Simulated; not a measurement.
**C₄H₁₁BO: trial inputs and their diagnosis**

Aim: try 3 inputs for C₄H₁₁BO as typed, read how each ends, and find what has to change.

Method: the settings change from run to run; program: unnamed code, Gaussian basis.

1 further run of the same task is left out (it didn't finish). Runs told in other sessions of the task aren't counted.

**1. The geometry**

An earlier PBE0-D4 in a triple-zeta def2 set relaxation fixed the geometry.

SMILES `[BH3-][O+]1CCCC1`, 17 atoms, charge 0, spin multiplicity 1.

Atoms are counted from 1 here; the program's logs count them from 0.

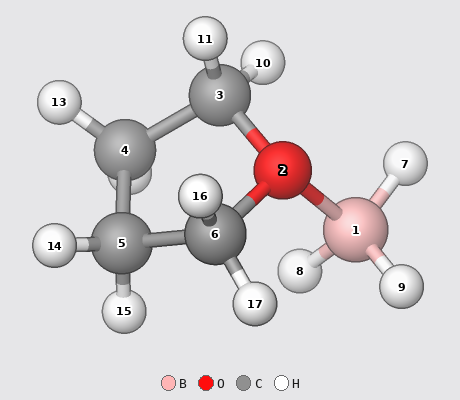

The geometry (boron pink, oxygen red, carbon grey, hydrogen white); atoms are numbered from 1 in the order of the file.

As a file:

```mol
C4H11BO
  3D, bonds by distance, orders not assigned

 17 17  0  0  0  0  0  0  0  0999 V2000
   -0.4347   -1.5441    1.1708 B   0  0
    0.1872   -0.0466    0.9930 O   0  0
    1.3073    0.0316    0.0878 C   0  0
    0.7003    0.2630   -1.2893 C   0  0
   -0.6824    0.8779   -0.9975 C   0  0
   -0.7545    0.9394    0.5225 C   0  0
    0.5012   -2.1874    1.5809 H   0  0
   -0.8136   -1.8709    0.0638 H   0  0
   -1.3267   -1.3822    1.9684 H   0  0
    1.8642   -0.8951    0.1965 H   0  0
    1.9202    0.8756    0.4156 H   0  0
    0.5926   -0.6804   -1.8223 H   0  0
    1.3326    0.9200   -1.8872 H   0  0
   -0.7978    1.8715   -1.4317 H   0  0
   -1.4732    0.2421   -1.3927 H   0  0
   -0.4222    1.9050    0.9126 H   0  0
   -1.7197    0.6799    0.9489 H   0  0
  1  2  8  0
  2  3  8  0
  3  4  8  0
  4  5  8  0
  5  6  8  0
  1  7  8  0
  1  8  8  0
  1  9  8  0
  3 10  8  0
  3 11  8  0
  4 12  8  0
  4 13  8  0
  5 14  8  0
  5 15  8  0
  6 16  8  0
  6 17  8  0
  2  6  8  0
M  END
```

**2. Try 1**

Contents of in.yaml:

```yaml
crystal:
  periodic: [false, false, false]
  atoms:
    - {symbol: B, position_ang: [-0.821553, -2.917946, 2.212422]}
    - {symbol: O, position_ang: [0.353762, -0.088156, 1.876594]}
    - {symbol: C, position_ang: [2.470435, 0.059806, 0.165904]}
    - {symbol: C, position_ang: [1.323418, 0.496935, -2.436364]}
    - {symbol: C, position_ang: [-1.289534, 1.659003, -1.885037]}
    - {symbol: C, position_ang: [-1.425880, 1.775114, 0.987422]}
    - {symbol: H, position_ang: [0.947180, -4.133593, 2.987431]}
    - {symbol: H, position_ang: [-1.537486, -3.535536, 0.120500]}
    - {symbol: H, position_ang: [-2.507080, -2.611895, 3.719795]}
    - {symbol: H, position_ang: [3.522804, -1.691413, 0.371263]}
    - {symbol: H, position_ang: [3.628588, 1.654593, 0.785343]}
    - {symbol: H, position_ang: [1.119849, -1.285840, -3.443625]}
    - {symbol: H, position_ang: [2.518308, 1.738621, -3.566200]}
    - {symbol: H, position_ang: [-1.507563, 3.536634, -2.705475]}
    - {symbol: H, position_ang: [-2.783895, 0.457498, -2.631740]}
    - {symbol: H, position_ang: [-0.797838, 3.600002, 1.724511]}
    - {symbol: H, position_ang: [-3.249797, 1.284851, 1.793219]}
basis:
  gaussian: {orbitals: cc-pVDZ}
magnetization: {spin_polarized: true, initial_magnetization: 2}
hamiltonian: {xc: {name: HSE06}, dispersion: d3bjatm, pseudopotentials: {relativity: scalar}}
output: {forces: true}
```

Run with:

```sh
dft run in.yaml --threads 4 --pin off --events-out ev --progress --plain --max-ram 11315MiB
```

The log of the run:

```text
Functional definition: HSE06
  name "HSE06"
  cite "Heyd, Scuseria & Ernzerhof, J. Chem. Phys. 118, 8207 (2003) doi:10.1063/1.1564060"
  cite "Krukau, Vydrov, Izmaylov & Scuseria, J. Chem. Phys. 125, 224106 (2006) doi:10.1063/1.2404663"
  cite "Heyd & Scuseria, J. Chem. Phys. 120, 7274 (2004) doi:10.1063/1.1668634"
  cite "Ernzerhof & Perdew, J. Chem. Phys. 109, 3313 (1998) doi:10.1063/1.476928"
  cite "Perdew, Burke & Ernzerhof, Phys. Rev. Lett. 77, 3865 (1996) doi:10.1103/PhysRevLett.77.3865"
  parent pbe
  parameter a = 0.25
  parameter omega = 0.11/bohr
  # The whole range is PBE's own exchange, as in plane waves. The composition of these papers is wPBEh.
  exchange = pbe_x - a*pbe_x_sr(omega) + a*exact_x_sr(omega)
  correlation = pbe_c
1270 factors; integrals over basis functions are off by at most 1.5e-3 eV
138 factors; integrals over basis functions are off by at most 1.1e-6 eV
mean field evaluation 1: about -6958.5434 eV, gradient 5.8e1 eV
mean field evaluation 2: about -6348.9638 eV, gradient 1.7e2 eV
mean field evaluation 4: about -6872.4924 eV, gradient 9.9e1 eV
mean field evaluation 8: about -6982.1292 eV, gradient 2.8e0 eV
mean field evaluation 16: about -6985.1022 eV, gradient 1.5e-1 eV
mean field evaluation 32: about -6985.2251 eV, gradient 1.2e0 eV
mean field evaluation 64: about -6963.9459 eV, gradient 4.9e1 eV
mean field evaluation 96: about -6983.7123 eV, gradient 4.0e0 eV
mean field evaluation 128: about -6979.8886 eV, gradient 1.1e1 eV
mean field evaluation 160: about -6985.3807 eV, gradient 9.0e-1 eV
mean field evaluation 192: about -6985.2805 eV, gradient 3.7e0 eV
mean field -6985.51364439 eV, -256.7128914800 hartree, gradient 1.5e-5 eV, S^2 7.126222; 12 other end points of the search recorded, 0 dependent functions left out
the calculation of the forces begins
reference -6985.51373423 eV, -256.7128947816 hartree; 25, 23 occupied and 114, 116 virtual orbitals, 1270 factors
Total energy: -6985.74154442 eV, -256.7212666518 hartree
Relativity: scalar
Atom 0 at    -0.821553    -2.917946     2.212422 Å, force    -0.143418    -1.214252     0.934675 eV/Å
Atom 1 at     0.353762    -0.088156     1.876594 Å, force     0.070088     0.346796    -0.733687 eV/Å
Atom 2 at     2.470435     0.059806     0.165904 Å, force     1.065340    -0.062148     0.686321 eV/Å
Atom 3 at     1.323418     0.496935    -2.436364 Å, force     0.691993    -0.417921    -1.132020 eV/Å
Atom 4 at    -1.289534     1.659003    -1.885037 Å, force    -0.949606     0.275397    -0.963726 eV/Å
Atom 5 at    -1.425880     1.775114     0.987422 Å, force    -0.682326     0.859715     0.722971 eV/Å
Atom 6 at     0.947180    -4.133593     2.987431 Å, force    -1.446824     1.090955    -0.710985 eV/Å
Atom 7 at    -1.537486    -3.535536     0.120500 Å, force     0.370020     0.372653     0.998939 eV/Å
Atom 8 at    -2.507080    -2.611895     3.719795 Å, force     1.339079    -0.116292    -1.242068 eV/Å
Atom 9 at     3.522804    -1.691413     0.371263 Å, force    -0.999203     1.693004    -0.234230 eV/Å
Atom 10 at     3.628588     1.654593     0.785343 Å, force    -1.086413    -1.537418    -0.609465 eV/Å
Atom 11 at     1.119849    -1.285840    -3.443625 Å, force     0.174265     1.762772     0.960722 eV/Å
Atom 12 at     2.518308     1.738621    -3.566200 Å, force    -1.184547    -1.190516     1.064316 eV/Å
Atom 13 at    -1.507563     3.536634    -2.705475 Å, force     0.170026    -1.786946     0.816238 eV/Å
Atom 14 at    -2.783895     0.457498    -2.631740 Å, force     1.441910     1.205923     0.756195 eV/Å
Atom 15 at    -0.797838     3.600002     1.724511 Å, force    -0.590534    -1.726970    -0.625287 eV/Å
Atom 16 at    -3.249797     1.284851     1.793219 Å, force     1.760152     0.445247    -0.688909 eV/Å
Dipole moment:    -0.071972     0.219210    -0.283261 e Å
```

Wall time 39 s (4 threads of Arm Neoverse V1, shared host); peak memory 0.57 GiB.

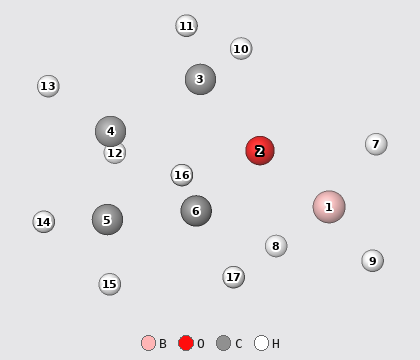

The geometry of this input.

Diagnosis: The run converged, but a converged run isn't a right one. The coordinates are in bohr but typed as ångström. The shortest distance is 2.05 Å (C6–H17), against 1.09 Å in the relaxed molecule. It also asks for charge 0 and multiplicity 3, another species or state than the molecule above. Its energy is no property of the relaxed molecule. To mend it, take the coordinates from the file in ångström, and set charge and spin to those of the species named.

**3. Try 2**

Contents of in.yaml:

```yaml
crystal:
  periodic: [false, false, false]
  atoms:
    - {symbol: B, position_ang: [-0.419804, -1.493237, 1.141595]}
    - {symbol: O, position_ang: [0.307186, -0.176372, 0.872852]}
    - {symbol: C, position_ang: [1.396035, 0.160025, 0.021015]}
    - {symbol: C, position_ang: [0.578472, 0.223182, -1.441657]}
    - {symbol: C, position_ang: [-0.639549, 0.781691, -1.069655]}
    - {symbol: C, position_ang: [-0.761548, 0.892880, 0.464661]}
    - {symbol: H, position_ang: [0.517601, -2.201739, 1.593333]}
    - {symbol: H, position_ang: [-0.895148, -1.842091, 0.106997]}
    - {symbol: H, position_ang: [-1.211871, -1.395358, 1.951074]}
    - {symbol: H, position_ang: [1.976401, -0.814693, 0.224330]}
    - {symbol: H, position_ang: [2.009633, 0.935573, 0.617231]}
    - {symbol: H, position_ang: [0.538024, -0.647416, -1.844003]}
    - {symbol: H, position_ang: [1.266724, 0.847309, -1.903727]}
    - {symbol: H, position_ang: [-0.758109, 1.857284, -1.450595]}
    - {symbol: H, position_ang: [-1.381760, 0.265547, -1.249007]}
    - {symbol: H, position_ang: [-0.430466, 2.024848, 1.018306]}
    - {symbol: H, position_ang: [-1.692177, 0.671237, 1.112290]}
basis:
  gaussian: {orbitals: aug-cc-pVTZ}
hamiltonian: {xc: {name: B3LYP-D3}, dispersion: d3bjatm}
output: {forces: true}
```

Same command.

The log of the run:

```text
Error: YAML parse error: error: line 23 column 19: hamiltonian.xc: no functional is named "B3LYP-D3"; the names, which are not case-sensitive, are SVWN5, SPW92, PBE, PBE0, PBEsol, revPBE, revPBE0, RPBE, rPW86-PBE, HSE06, wPBEh, LC-wPBE, HISS, HF, BLYP, B3LYP, B3LYP5, BHLYP, CAM-B3LYP, r2SCAN, r2SCANh, r2SCAN0, r2SCAN50, B97, wB97, wB97X, wB97X-V, B97M-V, wB97M-V, B2PLYP, B2GP-PLYP, PBE0-DH, PBE-QIDH
  --> <input>:23:19
   |
21 | basis:
22 |   gaussian: {orbitals: aug-cc-pVTZ}
23 | hamiltonian: {xc: {name: B3LYP-D3}, dispersion: d3bjatm}
   |                   ^ hamiltonian.xc: no functional is named "B3LYP-D3"; the names, which are not case-sensitive, are SVWN5, SPW92, PBE, PBE0, PBEsol, revPBE, revPBE0, RPBE, rPW86-PBE, HSE06, wPBEh, LC-wPBE, HISS, HF, BLYP, B3LYP, B3LYP5, BHLYP, CAM-B3LYP, r2SCAN, r2SCANh, r2SCAN0, r2SCAN50, B97, wB97, wB97X, wB97X-V, B97M-V, wB97M-V, B2PLYP, B2GP-PLYP, PBE0-DH, PBE-QIDH
24 | output: {forces: true}
   |
```

It took 0.05 s on 4 threads of Arm Neoverse V1, shared host.

**Diagnosis.** Refused before any calculation. The method's name isn't one that the program takes here. Its coordinates are also moved off the relaxed structure (shortest distance 0.92 Å, against 1.09 Å), and have to be restored too. Fix: name a functional that the program knows.

**4. Try 3**

Contents of in.yaml:

```yaml
crystal:
  periodic: [false, false, false]
  atoms:
    - {symbol: B, position_ang: [-0.447014, -1.555965, 1.164364]}
    - {symbol: O, position_ang: [0.207182, -0.071636, 0.984202]}
    - {symbol: C, position_ang: [1.311196, 0.025145, 0.036091]}
    - {symbol: C, position_ang: [0.718106, 0.287642, -1.280159]}
    - {symbol: C, position_ang: [-0.653345, 0.878940, -0.971697]}
    - {symbol: C, position_ang: [-0.803531, 0.978225, 0.525813]}
    - {symbol: H, position_ang: [0.438155, -2.245763, 1.656237]}
    - {symbol: H, position_ang: [-0.790233, -1.868972, 0.029304]}
    - {symbol: H, position_ang: [-1.299750, -1.403233, 1.927386]}
    - {symbol: H, position_ang: [1.905367, -0.915989, 0.214695]}
    - {symbol: H, position_ang: [1.921504, 0.886642, 0.405375]}
    - {symbol: H, position_ang: [0.604152, -0.656730, -1.764062]}
    - {symbol: H, position_ang: [1.351261, 0.948039, -1.904360]}
    - {symbol: H, position_ang: [-0.775528, 1.902081, -1.426834]}
    - {symbol: H, position_ang: [-1.488141, 0.267830, -1.377882]}
    - {symbol: H, position_ang: [-0.429961, 1.908787, 0.925515]}
    - {symbol: H, position_ang: [-1.745474, 0.664696, 0.980366]}
basis:
  gaussian: {orbitals: "6-31++G**", nuclear_model: gaussian, point_charges: [{charge: 1.00, position_ang: [6.634, -0.659, 0.488]}]}
magnetization: {spin_polarized: true, initial_magnetization: 2}
hamiltonian: {xc: {name: HF}, pseudopotentials: {relativity: scalar}}
correlation: {method: ccsd}
outputs: {forces: true}
```

Same command.

The log of the run:

```text
Error: YAML parse error: error: line 26 column 1: unknown field `outputs`, expected one of crystal, accuracy, basis, kpoints, hamiltonian, magnetization, projection, total_charge, correlation, batch, efield, external_charges, scf, relax, neb, saddle, md, ramp, phonons, dielectric, real_time, elastic, magnetic_configurations, gw, evaluate, workflow, output, checkpoint, execution
  --> <input>:26:1
   |
24 | hamiltonian: {xc: {name: HF}, pseudopotentials: {relativity: scal…
25 | correlation: {method: ccsd}
26 | outputs: {forces: true}
   | ^ unknown field `outputs`, expected one of crystal, accuracy, basis, kpoints, hamiltonian, magnetization, projection, total_charge, correlation, batch, efield, external_charges, scf, relax, neb, saddle, md, ramp, phonons, dielectric, real_time, elastic, magnetic_configurations, gw, evaluate, workflow, output, checkpoint, execution
```

It took 0.05 s on 4 threads of Arm Neoverse V1, shared host.

Diagnosis: Refused before any calculation. The input holds a key that doesn't belong there. It also asks for charge 0 and multiplicity 3, another species or state than the molecule above. Its coordinates are also moved off the relaxed structure (shortest distance 1.07 Å, against 1.09 Å), and have to be restored too. To mend it, remove the key, or spell it as the input reference has it, and remove the point charge, and set charge and spin to those of the species named.

**5. Summary**

```tsv
try	level	ended	cause	time
1	HSE06/cc-pVDZ	converged	the coordinates are in bohr but typed as ångström	39 s
2	B3LYP-D3/aug-cc-pVTZ	refused	the method's name isn't one that the program takes here	0.05 s
3	CCSD/6-31++G**	refused	the input holds a key that doesn't belong there	0.05 s
```

1 converged, 2 refused. A refusal costs next to no computing time. The dangerous case is the input that converges on a wrong geometry, charge, spin, basis or grid: often only a look at the input shows it.
